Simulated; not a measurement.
## Na4SeS: single-point calculation

- system: Na4SeS (6 atoms in the cell)
- method: DFT, r2SCAN, plane waves, PAW, no spin polarisation

The structure derives from a Materials Project entry. The geometry comes from this level: r2SCAN. It belongs to a series of runs on one base structure; here: volume -3%.

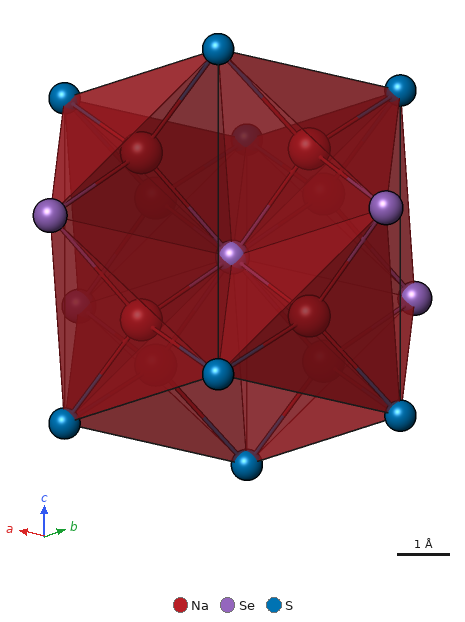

Fig. 1: The input geometry (polyhedral view of the cell of the calculation, seen at an oblique angle; polyhedra are completed across the faces of the cell). An atom can appear more than once, as a periodic image.

Input file
```yaml
crystal:
  lattice:
    - [4.6500146437, 0.0, 0.0]
    - [0.0, 4.6500146437, 0.0]
    - [0.0, 0.0, 6.5879316105]
  atoms:
    - { symbol: Na, position: [0.5, 0.0, 0.7570366889] }
    - { symbol: Na, position: [0.0, 0.5, 0.2429633111] }
    - { symbol: Na, position: [0.5, 0.0, 0.2429633111] }
    - { symbol: Na, position: [0.0, 0.5, 0.7570366889] }
    - { symbol: Se, position: [0.5, 0.5, 0.5] }
    - { symbol: S, position: [0.0, 0.0, 0.0] }
kpoints:
  mp_grid: { grid: [4, 4, 4] }
hamiltonian:
  xc: r2scan
scf:
  occupations: { method: fixed }
  n_extra_bands: 5
output:
  forces: true
  stress: true
  eigenvalues: true
```

Run on 2 threads of Arm Neoverse V2, 24 GiB of memory available, shared host.

Launch command:
```bash
dft run input.yaml --threads 2 --pin off --max-ram 3686MiB --backend cpu --events-out ev --progress --plain --runs-dir out
```

The program's output
```
scf.n_extra_bands = 5 over 29 filled bands (N_el = 58.0): the run solves 34 bands
Engine: dft, aarch64-unknown-linux-gnu
Pseudopotentials: kind: paw
Pseudopotential: Na, paw, valence charge 9, recommended cutoff 500 eV (meta_gga), Na.paw
Pseudopotential: Se, paw, valence charge 16, recommended cutoff 500 eV (meta_gga), Se.paw
Pseudopotential: S, paw, valence charge 6, recommended cutoff 500 eV (meta_gga), S.paw
Functional definition: r2SCAN
  parameter k0 = 0.174
  parameter k1 = 0.065
  parameter a1 = 4.9479
  exchange = r2scan_x(k0 = k0, k1 = k1, a1 = a1)
  correlation = r2scan_c
Crystal: 6 atoms, lattice volume = 142.448 Å³
Basis set: ecut = 500 eV, 3581 PW (Γ), exchange–correlation on 144×144×200 points (64 copies of the dense FFT grid, shifted against one another)
Bands: 34, of which v1, the nominal top of the filled ones, is band 29 counted from 1 (28 counted from 0)
Symmetry: 16 space group operations
Space group: P4/mmm (ITA 123), of the structure as read, at distance tolerance 5.2e-5 Å
k-points: 18 of 64
Non-local potential: Na, projectors of the file, l = 0: 3, l = 1: 2, l = 2: 1
Non-local potential: Se, projectors of the file, l = 0: 2, l = 1: 2, l = 2: 3, l = 3: 1
Non-local potential: S, projectors of the file, l = 0: 2, l = 1: 2, l = 2: 2
PAW form: soft (Blöchl's): semilocal exchange-correlation on the pseudo side does not see the compensation charge
PAW frozen core: Na, regenerated for the run's functional (the file was generated under x = pbe(κ = 0.804, μ = 0.2195149727645171), c = pbe(β = 0.06672455060314922))
PAW frozen core: Se, regenerated for the run's functional (the file was generated under x = pbe(κ = 0.804, μ = 0.2195149727645171), c = pbe(β = 0.06672455060314922))
PAW frozen core: S, regenerated for the run's functional (the file was generated under x = pbe(κ = 0.804, μ = 0.2195149727645171), c = pbe(β = 0.06672455060314922))
PAW one-centre angular grid: Na, 302 points (default); XC on 339 of its mesh's 2595 points in the sphere
PAW one-centre angular grid: Se, 590 points (default); XC on 160 Gauss nodes
PAW one-centre angular grid: S, 302 points (default); XC on 160 Gauss nodes
Initial density: superposition of atomic densities (neutral atoms: chi_scale 0, normalization atom), corrected by the library's trained network
Initial wavefunctions: pseudopotential atomic-orbital guess
Functional: x = r2scan, c = r2scan; τ floored in thin density (d = 2e-4 eV/Å³)
SCF iter   1: F=—  HF=-12345.952057 eV  |F-HF|=—  |Δ(HF+E_count)|=         —  Δρ=7.14e-3  dr2=3.64e-2  dr2_τ=9.32e-3  ethr=1.77e-3  ⟨swp⟩=4.6  Hψ=2039  notcnv=0  defer=53
preconditioner: auto → Resta (q_TF=auto, 2.349 Å⁻¹)  ε∞=2.7  [insulator: Δε(μ)=2.954 eV  Ē_g=9.558 eV  n_scr=36 (ndim 8)  ℏωp=12.4 eV  f_vac=0.143  ε∞_Penn≈2.7]
SCF iter   2: F=—  HF=-12345.977085 eV  |F-HF|=—  |Δ(HF+E_count)|=   2.50e-2  Δρ=2.26e-3  dr2=4.19e-3  dr2_τ=9.78e-4  ethr=6.27e-5  ⟨swp⟩=3.0  Hψ=1345  notcnv=0  defer=54
SCF iter   3: F=—  HF=-12345.977519 eV  |F-HF|=—  |Δ(HF+E_count)|=   4.33e-4  Δρ=6.91e-4  dr2=5.12e-4  dr2_τ=5.16e-5  ethr=7.23e-6  ⟨swp⟩=2.0  Hψ=1152  notcnv=0  defer=54
SCF iter   4: F=—  HF=-12345.977712 eV  |F-HF|=—  |Δ(HF+E_count)|=   1.94e-4  Δρ=1.61e-4  dr2=3.68e-5  dr2_τ=3.22e-6  ethr=8.83e-7  ⟨swp⟩=2.0  Hψ=1080  notcnv=0  defer=54
SCF iter   5: F=—  HF=-12345.977705 eV  |F-HF|=—  |Δ(HF+E_count)|=   6.76e-6  Δρ=4.33e-5  dr2=2.75e-6  dr2_τ=9.05e-8  ethr=6.34e-8  ⟨swp⟩=2.0  Hψ=1044  notcnv=0  defer=18
SCF iter   6: F=—  HF=-12345.977707 eV  |F-HF|=—  |Δ(HF+E_count)|=   1.85e-6  Δρ=7.65e-6  dr2=1.01e-7  dr2_τ=5.17e-9  ethr=4.75e-9  ⟨swp⟩=2.0  Hψ=738  notcnv=0  defer=20
SCF iter   7: F=-12345.977707 eV  HF=-12345.977707 eV  |F-HF|=7.51e-10  |Δ(HF+E_count)|=   6.38e-8  Δρ=1.93e-6  dr2=9.22e-9  dr2_τ=2.76e-10  ethr=1.72e-10  ⟨swp⟩=9.7  Hψ=2595  notcnv=0
SCF 1 converged in 7 iterations: F = -12345.977707 eV  dr2 = 9.22e-9
  greatest PAW one-centre occupation: 1.000 electrons in one spin orbital (limit 2), on the Na atom at site 3 (counted from 0), in its partial waves of l = 0
SCF converged after 7 iterations
Free energy (F): -12345.977707 eV
Harris-Foulkes:  -12345.977707 eV  (|F-HF|=7.51e-10)
Internal energy: -12345.977707 eV  (E = F + TS)
E sigma→0 (E₀):  -12345.977707 eV
Fermi energy:    2.400059 eV
--- Per-component energies (eV) ---
  E_band       = -1343.763746
  E_kinetic    = 712.952155
  E_local      = -8331.882229  (includes V_loc(G=0)·N_el)
  E_nonlocal   = -103.787141
  E_hartree    = 3391.636524
  E_xc         = -340.134378
  E_vxc        = -425.073070  (∫ρ·V_xc dr)
  E_paw        = -3604.934339  (= ΣΔE_a)
  E_vpaw       = -8.538220  (= ΣTr[D̂ρ^β])
  E_aug_tail   = -0.000211  (compensation charges beyond the density's cutoff)
  E_vtau       = 29.291216  (kinetic-family band-sum trace: ∫τ·v_τ [+ j·A + Jᵃ·Aᵃ] dr)
  E_ewald      = -4067.848483
  E_core_change = -1.979606  (= ΣΔE_core)
  E_smearing   = -0.000000  (= −TS)
  E_closure    = -0.000000  (closes the sum)
  Σ components = -12345.977707   (vs F -12345.977707, Δ=0.00e0)
--- Forces (eV/Å), atoms counted from 1 ---
  atom   1  Na     0.00000000     0.00000000     0.00668671
  atom   2  Na     0.00000000     0.00000000    -0.00668671
  atom   3  Na     0.00000000     0.00000000    -0.00668671
  atom   4  Na     0.00000000     0.00000000     0.00668671
  atom   5  Se     0.00000000     0.00000000     0.00000000
  atom   6  S     -0.00000000    -0.00000000     0.00000000
  max |Σ_I F_I| component: 3.47e-18 eV/Å
--- Stress (GPa, compression-positive) ---
        0.937026       0.000000       0.000000
        0.000000       0.937026       0.000000
        0.000000       0.000000       0.918072
  P = ⅓ Tr σ = 0.9307 GPa (9.307 kbar)
--- Band table (eV; the first three rows and the last of 18) ---
  k-point 0: bands = ["-50.2467", "-50.2431", "-50.2400", "-50.2366", "-43.2965", "-43.2965", "-43.2950", "-43.2902", "-43.2869", "-20.7134", "-20.6987", "-20.6987", "-20.6877", "-20.6877", "-20.6876", "-20.6384", "-20.6375", "-20.6375", "-20.6303", "-20.6303", "-20.6255", "-8.4859", "-8.0718", "0.8134", "1.8323", "1.8323", "2.3585", "2.4001", "2.4001", "5.3155", "6.4190", "8.8686", "10.5507", "10.5507"]
  k-point 1: bands = ["-50.2462", "-50.2436", "-50.2396", "-50.2371", "-43.2965", "-43.2965", "-43.2950", "-43.2902", "-43.2869", "-20.7031", "-20.6971", "-20.6971", "-20.6893", "-20.6893", "-20.6792", "-20.6489", "-20.6365", "-20.6365", "-20.6339", "-20.6312", "-20.6312", "-8.4509", "-8.1097", "0.9472", "1.8882", "1.8882", "1.9655", "2.3288", "2.3288", "5.9559", "6.6914", "9.0586", "10.2247", "10.7534"]
  k-point 2: bands = ["-50.2455", "-50.2443", "-50.2389", "-50.2377", "-43.2965", "-43.2965", "-43.2950", "-43.2902", "-43.2869", "-20.6941", "-20.6941", "-20.6924", "-20.6924", "-20.6842", "-20.6680", "-20.6644", "-20.6488", "-20.6350", "-20.6350", "-20.6327", "-20.6327", "-8.4056", "-8.1579", "1.3322", "1.3755", "1.9711", "1.9711", "2.2307", "2.2307", "6.8737", "6.8930", "9.5438", "9.6114", "9.7234"]
  k-point 17: bands = ["-50.2422", "-50.2422", "-50.2410", "-50.2410", "-43.2965", "-43.2965", "-43.2950", "-43.2902", "-43.2869", "-20.7151", "-20.7116", "-20.7011", "-20.6923", "-20.6730", "-20.6730", "-20.6572", "-20.6572", "-20.6370", "-20.6360", "-20.6219", "-20.6193", "-8.2263", "-7.9954", "1.2332", "1.2332", "1.3327", "1.3327", "1.7117", "1.7372", "7.4392", "7.4537", "10.0367", "10.0544", "10.0544"]
```

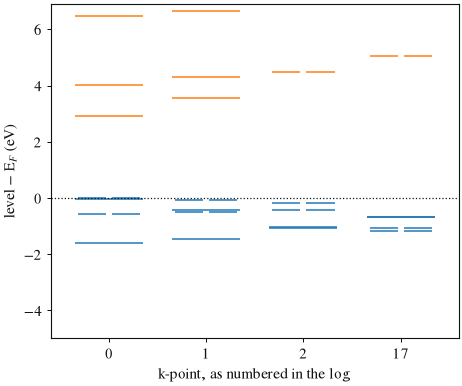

Fig. 2: Kohn–Sham levels near the Fermi level (dotted) at the few k-points that the log prints; levels within 0.02 eV of each other stand side by side. Among these points the highest filled and lowest empty levels are 2.92 eV apart, which is the gap on the mesh.

Results in brief

- outcome: converged
- space group (tolerance 0.01 Å): P4/mmm (123)
- electrons treated: 58
- free energy: −12345.9777 eV
- Fermi energy: 2.400 eV
- gap on the k-point mesh: 2.92 eV
- pressure: 0.93 GPa
- largest force (length of the vector): 0.007 eV/Å
- wall time: 5.8 s (CPU time 11 s)
- peak memory: 0.68 GiB
